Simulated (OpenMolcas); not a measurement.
## Run report: V³⁺, multiconfigurational calculation

System: V³⁺, among 6 point charges of −1.1 e at 1.8 Å, octahedron (Oh), whose field is part of the energies.
Method: state-averaged SS-CASPT2, IPEA shift 0.25, imaginary shift 0.1 hartree, closed shells 3s 3p correlated, active space 2 electrons in the shell 3d, basis ANO-RCC-VTZP, DKH2 scalar Hamiltonian, spin-orbit coupling by RASSI with atomic mean-field integrals (OpenMolcas).

Log (extracts):
```
--- CASPT2 ---
Orbital specifications:
      -----------------------

      Symmetry species                           1   2
                                                ag  au
      Frozen orbitals                            2   3
      Inactive orbitals                          1   3
      Active orbitals                            5   0
      Secondary orbitals                        22  23
      Deleted orbitals                           0   0
      Number of basis functions                 30  29
Type of calculation                        SS-CASPT2
      Fock operator                              state-specific
      IPEA shift                                 0.25
      Real shift                                 0.00
      Imaginary shift                            0.10
      The input orbitals will be transformed to quasi-canonical
Reference energy:        -952.2207054247
      E2 (Non-variational):      -0.2938562647
      Shift correction:          -0.0000836296
      E2 (Variational):          -0.2939398944
      Total energy:            -952.5146453191
      Residual norm:              0.0000007525
      Reference weight:           0.95735
      Contributions to the CASPT2 correlation energy
      Active & Virtual Only:         -0.0059529843
      One Inactive Excited:          -0.1048357690
      Two Inactive Excited:          -0.1830675115
Reference energy:        -952.2207054247
      E2 (Non-variational):      -0.2938562664
      Shift correction:          -0.0000836289
      E2 (Variational):          -0.2939398953
      Total energy:            -952.5146453200
      Residual norm:              0.0000007524
      Reference weight:           0.95735
      Contributions to the CASPT2 correlation energy
      Active & Virtual Only:         -0.0059529840
      One Inactive Excited:          -0.1048357458
      Two Inactive Excited:          -0.1830675366
::    CASPT2 Root  1     Total energy:   -952.51464532
::    CASPT2 Root  2     Total energy:   -952.51464532
::    CASPT2 Root  3     Total energy:   -952.51625556
::    CASPT2 Root  4     Total energy:   -952.49437657
::    CASPT2 Root  5     Total energy:   -952.49488101
::    CASPT2 Root  6     Total energy:   -952.49485966
::    CASPT2 Root  7     Total energy:   -952.47012309
::    CASPT2 Root  8     Total energy:   -952.43807748
::    CASPT2 Root  9     Total energy:   -952.43884329
::    CASPT2 Root 10     Total energy:   -952.43884328
--- CASPT2 ---
Orbital specifications:
      -----------------------

      Symmetry species                           1   2
                                                ag  au
      Frozen orbitals                            2   3
      Inactive orbitals                          1   3
      Active orbitals                            5   0
      Secondary orbitals                        22  23
      Deleted orbitals                           0   0
      Number of basis functions                 30  29
Type of calculation                        SS-CASPT2
      Fock operator                              state-specific
      IPEA shift                                 0.25
      Real shift                                 0.00
      Imaginary shift                            0.10
      The input orbitals will be transformed to quasi-canonical
Reference energy:        -952.1541190878
      E2 (Non-variational):      -0.3086581106
      Shift correction:          -0.0001270448
      E2 (Variational):          -0.3087851554
      Total energy:            -952.4629042432
      Residual norm:              0.0000005397
      Reference weight:           0.95241
      Contributions to the CASPT2 correlation energy
      Active & Virtual Only:         -0.0142185943
      One Inactive Excited:          -0.1045143093
      Two Inactive Excited:          -0.1899252070
Reference energy:        -952.1541190878
      E2 (Non-variational):      -0.3088308003
      Shift correction:          -0.0001266585
      E2 (Variational):          -0.3089574588
      Total energy:            -952.4630765466
      Residual norm:              0.0000001257
      Reference weight:           0.95232
      Contributions to the CASPT2 correlation energy
      Active & Virtual Only:         -0.0142703799
      One Inactive Excited:          -0.1045994841
      Two Inactive Excited:          -0.1899609363
::    CASPT2 Root  1     Total energy:   -952.46290424
::    CASPT2 Root  2     Total energy:   -952.46307655
::    CASPT2 Root  3     Total energy:   -952.46287904
::    CASPT2 Root  4     Total energy:   -952.45756706
::    CASPT2 Root  5     Total energy:   -952.45762592
::    CASPT2 Root  6     Total energy:   -952.42443723
::    CASPT2 Root  7     Total energy:   -952.42436252
::    CASPT2 Root  8     Total energy:   -952.42359824
::    CASPT2 Root  9     Total energy:   -952.41040805
::    CASPT2 Root 10     Total energy:   -952.41045906
::    CASPT2 Root 11     Total energy:   -952.41047214
::    CASPT2 Root 12     Total energy:   -952.41674899
::    CASPT2 Root 13     Total energy:   -952.40042570
::    CASPT2 Root 14     Total energy:   -952.40030442
::    CASPT2 Root 15     Total energy:   -952.30175352
```

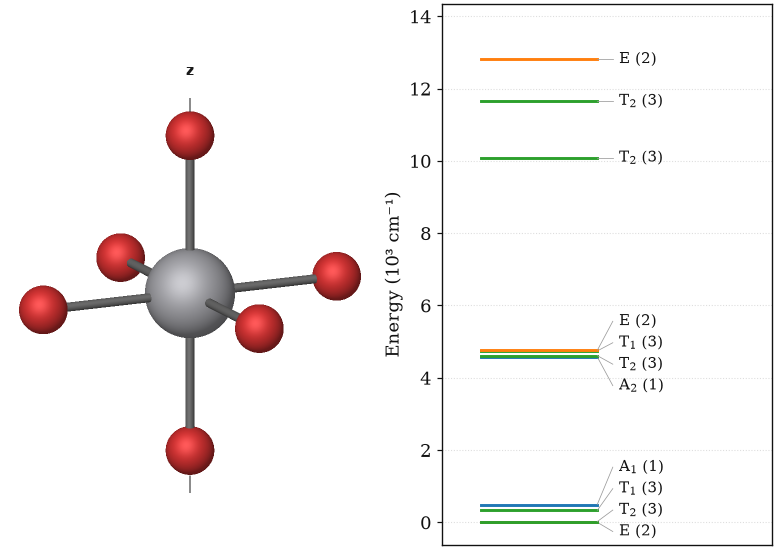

Fig. 1: V³⁺ (3d²) among 6 point charges of −1.1 e at 1.8 Å, arranged as: octahedron (Oh), with its levels. Labels give the representation in O, Td, D4 or D3 as the site allows (double group for half-integer spin) where it could be assigned and, in brackets, the degeneracy; spin-free states, where drawn, share the zero of the spin-orbit levels. The ground level is E, doubly degenerate, 100 % from states of spin multiplicity 3. Its principal g values are all close to zero. The next level lies at 19 cm⁻¹ (T₂).

Input file:
```
&GATEWAY
Coord
1

V 0.0 0.0 0.0
Basis=ANO-RCC-VTZP
Group=XYZ
NoMove
AngMom=0.0 0.0 0.0
AMFI
XField
3 Angstrom 0
1.800000 0.000000 0.000000 -1.100000
0.000000 1.800000 0.000000 -1.100000
0.000000 0.000000 1.800000 -1.100000
&SEWARD
&RASSCF
FileOrb=start.orb
Symmetry=1
Spin=3
nActEl=2 0 0
Inactive=3 6
Ras2=5 0
CIRoot=10 10 1
SDav=10
CIMx=300
Iter=120 100
PrWF=0.3
OrbListing=Nothing
MaxOrb=0
>>> COPY $Project.JobIph JOB001
&RASSCF
FileOrb=start.orb
Symmetry=1
Spin=1
nActEl=2 0 0
Inactive=3 6
Ras2=5 0
CIRoot=15 15 1
SDav=15
CIMx=300
Iter=120 100
PrWF=0.3
OrbListing=Nothing
MaxOrb=0
>>> COPY $Project.JobIph JOB002
&RASSI
NrOfJobIphs=2 10 15
1 2 3 4 5 6 7 8 9 10
1 2 3 4 5 6 7 8 9 10 11 12 13 14 15
IphNames
JOB001
JOB002
EJob
SpinOrbit
DIPRint=1.0
SOCoupling=1000.0
Subsets=2
Property=9
'ANGMOM' 1 'ANGMOM' 2 'ANGMOM' 3 'MLTPL  1' 1 'MLTPL  1' 2 'MLTPL  1' 3
'AMFI' 1 'AMFI' 2 'AMFI' 3
SOProperty=3
'ANGMOM' 1 'ANGMOM' 2 'ANGMOM' 3
>>> COPY JOB001 $Project.JobIph
&CASPT2
Multistate=10 1 2 3 4 5 6 7 8 9 10
NoMult
Frozen=2 3
IPEA=0.25
Imaginary=0.1
MaxIter=60
WThr=0.0 0.3 0.05
PrWF=0.5
NoMix
>>> COPY JOB002 $Project.JobIph
&CASPT2
Multistate=15 1 2 3 4 5 6 7 8 9 10 11 12 13 14 15
NoMult
Frozen=2 3
IPEA=0.25
Imaginary=0.1
MaxIter=60
WThr=0.0 0.3 0.05
PrWF=0.5
NoMix
```

The file start.orb holds starting orbitals from an earlier step. A driver script formed the levels outside the program, from RASSI's spin-orbit matrix and the CASPT2 energies (for multi-state variants, the effective Hamiltonian), averaged over the components of each term or state. The log and the time are those of the CASPT2 step.

Launched with:
```bash
OMP_NUM_THREADS=1 MOLCAS_MEM=1689 MOLCAS_PROJECT=a pymolcas a.inp > a.log  # once for each step of the input, in one work folder
```

Results in brief:

```tsv
quantity	value
outcome	converged; degenerate states are split by up to 353 cm⁻¹
energy of the lowest spin-free term	−952.51518 hartree
energy of the lowest spin-orbit level	−952.51603 hartree
CASPT2 correlation energy	−0.2945 hartree
largest spread among components of a term	353.4 cm⁻¹
lowest reference weight	0.943
hardware	1 thread of Arm Neoverse V1, 24 GiB of memory available, shared host
wall time	3.2 s
```

Notes:

The components of ³T1, which symmetry makes degenerate, are split by 353 cm⁻¹ in CASPT2, and those of 3 more by over 50 cm⁻¹. This is an artefact; the levels of such states rest on averages and are uncertain by about as much. Caveats: point charges lack covalency, field too small at true ligand charges.
